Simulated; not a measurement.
**TaHCl (quartet): wB97M-V, B2PLYP over a scan of the distance Ta1–Cl2, def2-SVP**

Aim: run TaHCl (quartet) with these functionals over a scan of the distance Ta1–Cl2, and hold them against the top wave-function level at the same points.

Program: an electronic-structure code, Gaussian basis. Level of theory: def2-SVP, all electrons in the functionals, frozen cores in the correlation of double hybrids and RPA. These are calculated values, not measurements.

To be run: wB97M-V, B2PLYP, at 1.865 Å; 2.046 Å; 2.311 Å; 2.587 Å; 2.872 Å; 3.154 Å; 3.713 Å; 4.251 Å; 5.027 Å; 6.311 Å; 7.737 Å (not every functional at every point).

30 further runs of the same task are left out: 7 for a known fault of the program, 1 for a mislabelled method, 16 that didn't finish, 6 set aside as unsound or not needed.

### 1 The geometry

The geometry derives from a PBE0/def2-TZVP stationary point (not a proven minimum). One bond is set to the value named and the two fragments are kept rigid. No spin-orbit coupling is included. Elements past krypton take def2 core potentials.

3 atoms, charge 0, spin multiplicity 4.

Atoms are counted from 1 here; the program's logs count them from 0.

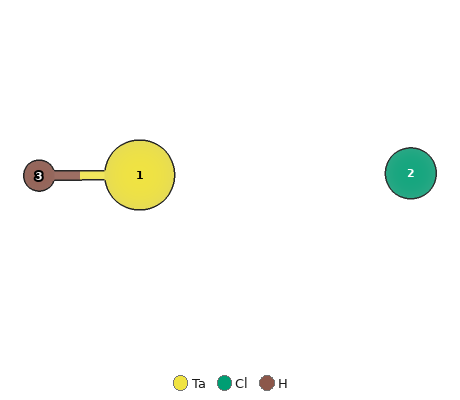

The structure; tantalum yellow, chlorine teal, hydrogen brown; atoms are numbered from 1 in the order of the file.

As a file:

```xyz
3

Ta    0.0000    0.0000    1.0548
Cl    0.0000    0.0000   -3.9722
H     0.0000    0.0000    2.9173
```

No dispersion term is added; wB97M-V holds VV10 nonlocal correlation.

The geometry shown and the zero of energy belong to the point 5.027 Å. The yardstick, UCCSDT(Q), and other wave-function levels (R restricted, U unrestricted, valence and pair active spaces) come from earlier runs.

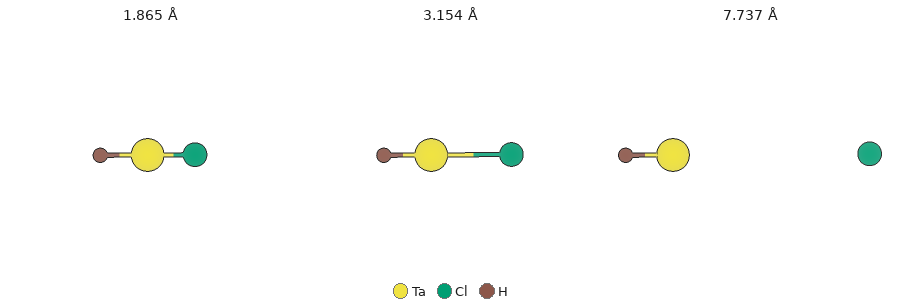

Three points of the scan; sticks are drawn by distance.

### 2 wB97M-V, 1.865 Å

The input, in.yaml:

```yaml
crystal:
  periodic: [false, false, false]
  atoms:
    - {symbol: Ta, position_ang: [0.000000, 0.000000, 0.000833]}
    - {symbol: Cl, position_ang: [0.000000, 0.000000, -1.864167]}
    - {symbol: H, position_ang: [0.000000, 0.000000, 1.863333]}
basis:
  gaussian: {orbitals: def2-SVP}
magnetization: {spin_polarized: true, initial_magnetization: 3}
hamiltonian: {xc: {name: wB97M-V}}
output: {orbitals: {seedname: orbitals}}
```

Launch:

```bash
$ dft run in.yaml --threads 1 --pin off --events-out ev --progress --plain --max-ram 2393MiB
```

What it wrote, cut to the lines that bear on the results:

```text
Functional definition: wB97M-V
  name "wB97M-V"
  cite "Mardirossian & Head-Gordon, J. Chem. Phys. 144, 214110 (2016) doi:10.1063/1.4952647"
  cite "Becke, J. Chem. Phys. 107, 8554 (1997) doi:10.1063/1.475007"
  cite "Vydrov & Van Voorhis, J. Chem. Phys. 133, 244103 (2010) doi:10.1063/1.3521275"
  # Of w^i u^j: cxij and so on, Table III.
[...]
  gx(w, u) = 1 - cx + cx01*u + cx10*w
  gss(w, u) = css00 + css04*u^4 + css10*w + css20*w^2 + css43*w^4*u^3
  gos(w, u) = cos00 + cos10*w + (cos20 + cos21*u)*w^2 + (cos60 + cos61*u)*w^6
[...]
      + integral(e_c_pw_mod_opposite_spin*gos(b97_w_opposite, b97_u_opposite)) + vv10(b, c)
528 factors; integrals over basis functions are off by at most 1.1e-3 eV
131 factors; integrals over basis functions are off by at most 1.4e-4 eV
[...]
mean field -14077.86907624 eV, -517.3521462294 hartree, gradient 2.0e-5 eV, S^2 3.755526; 2 other end points of the search recorded, 0 dependent functions left out
reference -14077.86912414 eV, -517.3521479899 hartree; 17, 14 occupied and 38, 41 virtual orbitals, 528 factors
Total energy: -14077.86912414 eV, -517.3521479899 hartree
```

It took 18 s on 1 thread of Arm Neoverse V2, shared host; peak memory 0.28 GiB.

From the report: ⟨S²⟩ of the determinant 3.756 (pure quartet: 3.75).

### 3 wB97M-V, 2.046 Å

The input, in.yaml:

```yaml
crystal:
  periodic: [false, false, false]
  atoms:
    - {symbol: Ta, position_ang: [0.000000, 0.000000, 0.061167]}
    - {symbol: Cl, position_ang: [0.000000, 0.000000, -1.984833]}
    - {symbol: H, position_ang: [0.000000, 0.000000, 1.923667]}
basis:
  gaussian: {orbitals: def2-SVP}
magnetization: {spin_polarized: true, initial_magnetization: 3}
hamiltonian: {xc: {name: wB97M-V}}
output: {orbitals: {seedname: orbitals}}
```

The command is unchanged.

What it wrote, cut to the lines that bear on the results:

```text
Functional definition: wB97M-V
  name "wB97M-V"
  cite "Mardirossian & Head-Gordon, J. Chem. Phys. 144, 214110 (2016) doi:10.1063/1.4952647"
  cite "Becke, J. Chem. Phys. 107, 8554 (1997) doi:10.1063/1.475007"
  cite "Vydrov & Van Voorhis, J. Chem. Phys. 133, 244103 (2010) doi:10.1063/1.3521275"
  # Of w^i u^j: cxij and so on, Table III.
[...]
  gx(w, u) = 1 - cx + cx01*u + cx10*w
  gss(w, u) = css00 + css04*u^4 + css10*w + css20*w^2 + css43*w^4*u^3
  gos(w, u) = cos00 + cos10*w + (cos20 + cos21*u)*w^2 + (cos60 + cos61*u)*w^6
[...]
      + integral(e_c_pw_mod_opposite_spin*gos(b97_w_opposite, b97_u_opposite)) + vv10(b, c)
528 factors; integrals over basis functions are off by at most 1.1e-3 eV
132 factors; integrals over basis functions are off by at most 1.5e-4 eV
[...]
mean field -14080.30456591 eV, -517.4416488238 hartree, gradient 1.6e-5 eV, S^2 3.755247; 2 other end points of the search recorded, 0 dependent functions left out
reference -14080.30461406 eV, -517.4416505936 hartree; 17, 14 occupied and 38, 41 virtual orbitals, 528 factors
Total energy: -14080.30461406 eV, -517.4416505936 hartree
```

Wall time 20 s (1 thread of Arm Neoverse V2, shared host); peak memory 0.29 GiB.

From the report: ⟨S²⟩ of the determinant 3.755 (pure quartet: 3.75).

### 4 wB97M-V, 2.311 Å

The input, in.yaml:

```yaml
crystal:
  periodic: [false, false, false]
  atoms:
    - {symbol: Ta, position_ang: [0.000000, 0.000000, 0.149600]}
    - {symbol: Cl, position_ang: [0.000000, 0.000000, -2.161700]}
    - {symbol: H, position_ang: [0.000000, 0.000000, 2.012100]}
basis:
  gaussian: {orbitals: def2-SVP}
magnetization: {spin_polarized: true, initial_magnetization: 3}
hamiltonian: {xc: {name: wB97M-V}}
output: {orbitals: {seedname: orbitals}}
```

The command is unchanged.

What it wrote, cut to the lines that bear on the results:

```text
Functional definition: wB97M-V
  name "wB97M-V"
  cite "Mardirossian & Head-Gordon, J. Chem. Phys. 144, 214110 (2016) doi:10.1063/1.4952647"
  cite "Becke, J. Chem. Phys. 107, 8554 (1997) doi:10.1063/1.475007"
  cite "Vydrov & Van Voorhis, J. Chem. Phys. 133, 244103 (2010) doi:10.1063/1.3521275"
  # Of w^i u^j: cxij and so on, Table III.
[...]
  gx(w, u) = 1 - cx + cx01*u + cx10*w
  gss(w, u) = css00 + css04*u^4 + css10*w + css20*w^2 + css43*w^4*u^3
  gos(w, u) = cos00 + cos10*w + (cos20 + cos21*u)*w^2 + (cos60 + cos61*u)*w^6
[...]
      + integral(e_c_pw_mod_opposite_spin*gos(b97_w_opposite, b97_u_opposite)) + vv10(b, c)
528 factors; integrals over basis functions are off by at most 1.2e-3 eV
131 factors; integrals over basis functions are off by at most 1.6e-4 eV
[...]
mean field -14081.24767100 eV, -517.4763072969 hartree, gradient 2.2e-6 eV, S^2 3.754553; 4 other end points of the search recorded, 0 dependent functions left out
reference -14081.24771875 eV, -517.4763090515 hartree; 17, 14 occupied and 38, 41 virtual orbitals, 528 factors
Total energy: -14081.24771875 eV, -517.4763090515 hartree
```

Run time: 46 s. Hardware: 1 thread of Arm Neoverse V2, shared host; peak memory 0.29 GiB.

From the report: ⟨S²⟩ of the determinant 3.755 (pure quartet: 3.75).

### 5 wB97M-V, 2.587 Å

The input, in.yaml:

```yaml
crystal:
  periodic: [false, false, false]
  atoms:
    - {symbol: Ta, position_ang: [0.000000, 0.000000, 0.241500]}
    - {symbol: Cl, position_ang: [0.000000, 0.000000, -2.345500]}
    - {symbol: H, position_ang: [0.000000, 0.000000, 2.104000]}
basis:
  gaussian: {orbitals: def2-SVP}
magnetization: {spin_polarized: true, initial_magnetization: 3}
hamiltonian: {xc: {name: wB97M-V}}
output: {orbitals: {seedname: orbitals}}
```

Launched as before.

What it wrote, cut to the lines that bear on the results:

```text
Functional definition: wB97M-V
  name "wB97M-V"
  cite "Mardirossian & Head-Gordon, J. Chem. Phys. 144, 214110 (2016) doi:10.1063/1.4952647"
  cite "Becke, J. Chem. Phys. 107, 8554 (1997) doi:10.1063/1.475007"
  cite "Vydrov & Van Voorhis, J. Chem. Phys. 133, 244103 (2010) doi:10.1063/1.3521275"
  # Of w^i u^j: cxij and so on, Table III.
[...]
  gx(w, u) = 1 - cx + cx01*u + cx10*w
  gss(w, u) = css00 + css04*u^4 + css10*w + css20*w^2 + css43*w^4*u^3
  gos(w, u) = cos00 + cos10*w + (cos20 + cos21*u)*w^2 + (cos60 + cos61*u)*w^6
[...]
      + integral(e_c_pw_mod_opposite_spin*gos(b97_w_opposite, b97_u_opposite)) + vv10(b, c)
528 factors; integrals over basis functions are off by at most 1.2e-3 eV
131 factors; integrals over basis functions are off by at most 1.6e-4 eV
[...]
mean field -14080.89503189 eV, -517.4633480485 hartree, gradient 2.5e-6 eV, S^2 3.753929; 8 other end points of the search recorded, 0 dependent functions left out
reference -14080.89507917 eV, -517.4633497861 hartree; 17, 14 occupied and 38, 41 virtual orbitals, 528 factors
Total energy: -14080.89507917 eV, -517.4633497861 hartree
```

It took 39 s on 1 thread of Arm Neoverse V2, shared host; peak memory 0.29 GiB.

From the report: ⟨S²⟩ of the determinant 3.754 (pure quartet: 3.75).

### 6 wB97M-V, 2.872 Å

The input, in.yaml:

```yaml
crystal:
  periodic: [false, false, false]
  atoms:
    - {symbol: Ta, position_ang: [0.000000, 0.000000, 0.336500]}
    - {symbol: Cl, position_ang: [0.000000, 0.000000, -2.535500]}
    - {symbol: H, position_ang: [0.000000, 0.000000, 2.199000]}
basis:
  gaussian: {orbitals: def2-SVP}
magnetization: {spin_polarized: true, initial_magnetization: 3}
hamiltonian: {xc: {name: wB97M-V}}
output: {forces: true, orbitals: {seedname: orbitals}}
```

Launched as before.

What it wrote, cut to the lines that bear on the results:

```text
Functional definition: wB97M-V
  name "wB97M-V"
  cite "Mardirossian & Head-Gordon, J. Chem. Phys. 144, 214110 (2016) doi:10.1063/1.4952647"
  cite "Becke, J. Chem. Phys. 107, 8554 (1997) doi:10.1063/1.475007"
  cite "Vydrov & Van Voorhis, J. Chem. Phys. 133, 244103 (2010) doi:10.1063/1.3521275"
  # Of w^i u^j: cxij and so on, Table III.
[...]
  gx(w, u) = 1 - cx + cx01*u + cx10*w
  gss(w, u) = css00 + css04*u^4 + css10*w + css20*w^2 + css43*w^4*u^3
  gos(w, u) = cos00 + cos10*w + (cos20 + cos21*u)*w^2 + (cos60 + cos61*u)*w^6
[...]
      + integral(e_c_pw_mod_opposite_spin*gos(b97_w_opposite, b97_u_opposite)) + vv10(b, c)
528 factors; integrals over basis functions are off by at most 1.3e-3 eV
132 factors; integrals over basis functions are off by at most 1.6e-4 eV
[...]
mean field -14080.11694570 eV, -517.4347539085 hartree, gradient 6.0e-6 eV, S^2 3.753857; 6 other end points of the search recorded, 0 dependent functions left out
[...]
reference -14080.11699311 eV, -517.4347556507 hartree; 17, 14 occupied and 38, 41 virtual orbitals, 528 factors
Total energy: -14080.11699311 eV, -517.4347556507 hartree
Atom 0 at     0.000000     0.000000     0.336500 Å, force    -0.000005     0.000001    -2.307956 eV/Å
Atom 1 at     0.000000     0.000000    -2.535500 Å, force     0.000002    -0.000001     2.938069 eV/Å
Atom 2 at     0.000000     0.000000     2.199000 Å, force     0.000003    -0.000001    -0.630113 eV/Å
Dipole moment:     0.000001    -0.000000     0.747848 e Å
```

Run time: 41 s. Hardware: 1 thread of Arm Neoverse V2, shared host; peak memory 0.29 GiB.

From the report: ⟨S²⟩ of the determinant 3.754 (pure quartet: 3.75).

### 7 wB97M-V, 3.154 Å

The input, in.yaml:

```yaml
crystal:
  periodic: [false, false, false]
  atoms:
    - {symbol: Ta, position_ang: [0.000000, 0.000000, 0.430500]}
    - {symbol: Cl, position_ang: [0.000000, 0.000000, -2.723500]}
    - {symbol: H, position_ang: [0.000000, 0.000000, 2.293000]}
basis:
  gaussian: {orbitals: def2-SVP}
magnetization: {spin_polarized: true, initial_magnetization: 3}
hamiltonian: {xc: {name: wB97M-V}}
output: {forces: true, orbitals: {seedname: orbitals}}
```

Same command.

What it wrote, cut to the lines that bear on the results:

```text
Functional definition: wB97M-V
  name "wB97M-V"
  cite "Mardirossian & Head-Gordon, J. Chem. Phys. 144, 214110 (2016) doi:10.1063/1.4952647"
  cite "Becke, J. Chem. Phys. 107, 8554 (1997) doi:10.1063/1.475007"
  cite "Vydrov & Van Voorhis, J. Chem. Phys. 133, 244103 (2010) doi:10.1063/1.3521275"
  # Of w^i u^j: cxij and so on, Table III.
[...]
  gx(w, u) = 1 - cx + cx01*u + cx10*w
  gss(w, u) = css00 + css04*u^4 + css10*w + css20*w^2 + css43*w^4*u^3
  gos(w, u) = cos00 + cos10*w + (cos20 + cos21*u)*w^2 + (cos60 + cos61*u)*w^6
[...]
      + integral(e_c_pw_mod_opposite_spin*gos(b97_w_opposite, b97_u_opposite)) + vv10(b, c)
528 factors; integrals over basis functions are off by at most 1.3e-3 eV
132 factors; integrals over basis functions are off by at most 1.6e-4 eV
[...]
mean field -14079.29508797 eV, -517.4045511938 hartree, gradient 2.6e-5 eV, S^2 3.754124; 7 other end points of the search recorded, 0 dependent functions left out
[...]
reference -14079.29513557 eV, -517.4045529433 hartree; 17, 14 occupied and 38, 41 virtual orbitals, 528 factors
Total energy: -14079.29513557 eV, -517.4045529433 hartree
Atom 0 at     0.000000     0.000000     0.430500 Å, force     0.000002     0.000006    -2.004057 eV/Å
Atom 1 at     0.000000     0.000000    -2.723500 Å, force    -0.000002    -0.000001     2.829338 eV/Å
Atom 2 at     0.000000     0.000000     2.293000 Å, force     0.000000    -0.000005    -0.825281 eV/Å
Dipole moment:    -0.000000    -0.000001     1.094092 e Å
```

Run time: 44 s. Hardware: 1 thread of Arm Neoverse V2, shared host; peak memory 0.29 GiB.

From the report: ⟨S²⟩ of the determinant 3.754 (pure quartet: 3.75).

### 8 wB97M-V, 3.713 Å

The input, in.yaml:

```yaml
crystal:
  periodic: [false, false, false]
  atoms:
    - {symbol: Ta, position_ang: [0.000000, 0.000000, 0.616833]}
    - {symbol: Cl, position_ang: [0.000000, 0.000000, -3.096167]}
    - {symbol: H, position_ang: [0.000000, 0.000000, 2.479333]}
basis:
  gaussian: {orbitals: def2-SVP}
magnetization: {spin_polarized: true, initial_magnetization: 3}
hamiltonian: {xc: {name: wB97M-V}}
output: {forces: true, orbitals: {seedname: orbitals}}
```

Same command.

What it wrote, cut to the lines that bear on the results:

```text
Functional definition: wB97M-V
  name "wB97M-V"
  cite "Mardirossian & Head-Gordon, J. Chem. Phys. 144, 214110 (2016) doi:10.1063/1.4952647"
  cite "Becke, J. Chem. Phys. 107, 8554 (1997) doi:10.1063/1.475007"
  cite "Vydrov & Van Voorhis, J. Chem. Phys. 133, 244103 (2010) doi:10.1063/1.3521275"
  # Of w^i u^j: cxij and so on, Table III.
[...]
  gx(w, u) = 1 - cx + cx01*u + cx10*w
  gss(w, u) = css00 + css04*u^4 + css10*w + css20*w^2 + css43*w^4*u^3
  gos(w, u) = cos00 + cos10*w + (cos20 + cos21*u)*w^2 + (cos60 + cos61*u)*w^6
[...]
      + integral(e_c_pw_mod_opposite_spin*gos(b97_w_opposite, b97_u_opposite)) + vv10(b, c)
528 factors; integrals over basis functions are off by at most 1.3e-3 eV
132 factors; integrals over basis functions are off by at most 1.5e-4 eV
[...]
mean field -14077.89172836 eV, -517.3529786794 hartree, gradient 2.1e-5 eV, S^2 3.755529; 9 other end points of the search recorded, 0 dependent functions left out
[...]
reference -14077.89177628 eV, -517.3529804404 hartree; 17, 14 occupied and 38, 41 virtual orbitals, 528 factors
Total energy: -14077.89177628 eV, -517.3529804404 hartree
Atom 0 at     0.000000     0.000000     0.616833 Å, force    -0.000008    -0.000000    -1.138681 eV/Å
Atom 1 at     0.000000     0.000000    -3.096167 Å, force     0.000002    -0.000000     2.164535 eV/Å
Atom 2 at     0.000000     0.000000     2.479333 Å, force     0.000007     0.000000    -1.025854 eV/Å
Dipole moment:     0.000001     0.000000     1.705627 e Å
```

It took 72 s on 1 thread of Arm Neoverse V2, shared host; peak memory 0.28 GiB.

From the report: ⟨S²⟩ of the determinant 3.756 (pure quartet: 3.75).

### 9 wB97M-V, 4.251 Å

The input, in.yaml:

```yaml
crystal:
  periodic: [false, false, false]
  atoms:
    - {symbol: Ta, position_ang: [0.000000, 0.000000, 0.796167]}
    - {symbol: Cl, position_ang: [0.000000, 0.000000, -3.454833]}
    - {symbol: H, position_ang: [0.000000, 0.000000, 2.658667]}
basis:
  gaussian: {orbitals: def2-SVP}
magnetization: {spin_polarized: true, initial_magnetization: 3}
hamiltonian: {xc: {name: wB97M-V}}
output: {orbitals: {seedname: orbitals}}
```

Launched as before.

What it wrote, cut to the lines that bear on the results:

```text
Functional definition: wB97M-V
  name "wB97M-V"
  cite "Mardirossian & Head-Gordon, J. Chem. Phys. 144, 214110 (2016) doi:10.1063/1.4952647"
  cite "Becke, J. Chem. Phys. 107, 8554 (1997) doi:10.1063/1.475007"
  cite "Vydrov & Van Voorhis, J. Chem. Phys. 133, 244103 (2010) doi:10.1063/1.3521275"
  # Of w^i u^j: cxij and so on, Table III.
[...]
  gx(w, u) = 1 - cx + cx01*u + cx10*w
  gss(w, u) = css00 + css04*u^4 + css10*w + css20*w^2 + css43*w^4*u^3
  gos(w, u) = cos00 + cos10*w + (cos20 + cos21*u)*w^2 + (cos60 + cos61*u)*w^6
[...]
      + integral(e_c_pw_mod_opposite_spin*gos(b97_w_opposite, b97_u_opposite)) + vv10(b, c)
528 factors; integrals over basis functions are off by at most 1.3e-3 eV
132 factors; integrals over basis functions are off by at most 1.6e-4 eV
[...]
mean field -14076.95279143 eV, -517.3184733838 hartree, gradient 5.0e-6 eV, S^2 3.834344; 9 other end points of the search recorded, 0 dependent functions left out
reference -14076.95283886 eV, -517.3184751268 hartree; 17, 14 occupied and 38, 41 virtual orbitals, 528 factors
Total energy: -14076.95283886 eV, -517.3184751268 hartree
```

It took 53 s on 1 thread of Arm Neoverse V2, shared host; peak memory 0.28 GiB.

From the report: ⟨S²⟩ of the determinant 3.834 (pure quartet: 3.75).

### 10 wB97M-V, 5.027 Å

The input, in.yaml:

```yaml
crystal:
  periodic: [false, false, false]
  atoms:
    - {symbol: Ta, position_ang: [0.000000, 0.000000, 1.054833]}
    - {symbol: Cl, position_ang: [0.000000, 0.000000, -3.972167]}
    - {symbol: H, position_ang: [0.000000, 0.000000, 2.917333]}
basis:
  gaussian: {orbitals: def2-SVP}
magnetization: {spin_polarized: true, initial_magnetization: 3}
hamiltonian: {xc: {name: wB97M-V}}
output: {forces: true, orbitals: {seedname: orbitals}}
```

Launched as before.

What it wrote, cut to the lines that bear on the results:

```text
Functional definition: wB97M-V
  name "wB97M-V"
  cite "Mardirossian & Head-Gordon, J. Chem. Phys. 144, 214110 (2016) doi:10.1063/1.4952647"
  cite "Becke, J. Chem. Phys. 107, 8554 (1997) doi:10.1063/1.475007"
  cite "Vydrov & Van Voorhis, J. Chem. Phys. 133, 244103 (2010) doi:10.1063/1.3521275"
  # Of w^i u^j: cxij and so on, Table III.
[...]
  gx(w, u) = 1 - cx + cx01*u + cx10*w
  gss(w, u) = css00 + css04*u^4 + css10*w + css20*w^2 + css43*w^4*u^3
  gos(w, u) = cos00 + cos10*w + (cos20 + cos21*u)*w^2 + (cos60 + cos61*u)*w^6
[...]
      + integral(e_c_pw_mod_opposite_spin*gos(b97_w_opposite, b97_u_opposite)) + vv10(b, c)
528 factors; integrals over basis functions are off by at most 1.3e-3 eV
135 factors; integrals over basis functions are off by at most 1.6e-4 eV
[...]
mean field -14076.40393882 eV, -517.2983034222 hartree, gradient 2.2e-7 eV, S^2 3.858278; 11 other end points of the search recorded, 0 dependent functions left out
[...]
reference -14076.40398559 eV, -517.2983051411 hartree; 17, 14 occupied and 38, 41 virtual orbitals, 528 factors
Total energy: -14076.40398559 eV, -517.2983051411 hartree
Atom 0 at     0.000000     0.000000     1.054833 Å, force     0.000005    -0.000002     0.900327 eV/Å
Atom 1 at     0.000000     0.000000    -3.972167 Å, force    -0.000001     0.000000     0.323715 eV/Å
Atom 2 at     0.000000     0.000000     2.917333 Å, force    -0.000004     0.000001    -1.224041 eV/Å
Dipole moment:    -0.000000     0.000001     0.577079 e Å
```

It took 3.8 min on 1 thread of Arm Neoverse V2, shared host; peak memory 0.31 GiB.

From the report: ⟨S²⟩ of the determinant 3.858 (pure quartet: 3.75).

### 11 wB97M-V, 6.311 Å

The input, in.yaml:

```yaml
crystal:
  periodic: [false, false, false]
  atoms:
    - {symbol: Ta, position_ang: [0.000000, 0.000000, 1.482833]}
    - {symbol: Cl, position_ang: [0.000000, 0.000000, -4.828167]}
    - {symbol: H, position_ang: [0.000000, 0.000000, 3.345333]}
basis:
  gaussian: {orbitals: def2-SVP}
magnetization: {spin_polarized: true, initial_magnetization: 3}
hamiltonian: {xc: {name: wB97M-V}}
output: {orbitals: {seedname: orbitals}}
```

Launched as before.

What it wrote, cut to the lines that bear on the results:

```text
Functional definition: wB97M-V
  name "wB97M-V"
  cite "Mardirossian & Head-Gordon, J. Chem. Phys. 144, 214110 (2016) doi:10.1063/1.4952647"
  cite "Becke, J. Chem. Phys. 107, 8554 (1997) doi:10.1063/1.475007"
  cite "Vydrov & Van Voorhis, J. Chem. Phys. 133, 244103 (2010) doi:10.1063/1.3521275"
  # Of w^i u^j: cxij and so on, Table III.
[...]
  gx(w, u) = 1 - cx + cx01*u + cx10*w
  gss(w, u) = css00 + css04*u^4 + css10*w + css20*w^2 + css43*w^4*u^3
  gos(w, u) = cos00 + cos10*w + (cos20 + cos21*u)*w^2 + (cos60 + cos61*u)*w^6
[...]
      + integral(e_c_pw_mod_opposite_spin*gos(b97_w_opposite, b97_u_opposite)) + vv10(b, c)
528 factors; integrals over basis functions are off by at most 1.3e-3 eV
135 factors; integrals over basis functions are off by at most 1.6e-4 eV
[...]
mean field -14076.29025316 eV, -517.2941255513 hartree, gradient 4.9e-7 eV, S^2 3.781694; 17 other end points of the search recorded, 0 dependent functions left out
reference -14076.29030063 eV, -517.2941272960 hartree; 17, 14 occupied and 38, 41 virtual orbitals, 528 factors
Total energy: -14076.29030063 eV, -517.2941272960 hartree
```

Run time: 8.2 min. Hardware: 1 thread of Arm Neoverse V2, shared host; peak memory 0.32 GiB.

From the report: ⟨S²⟩ of the determinant 3.782 (pure quartet: 3.75).

From 5.027 Å: +113.7 meV.

[end of part 1 of 2]
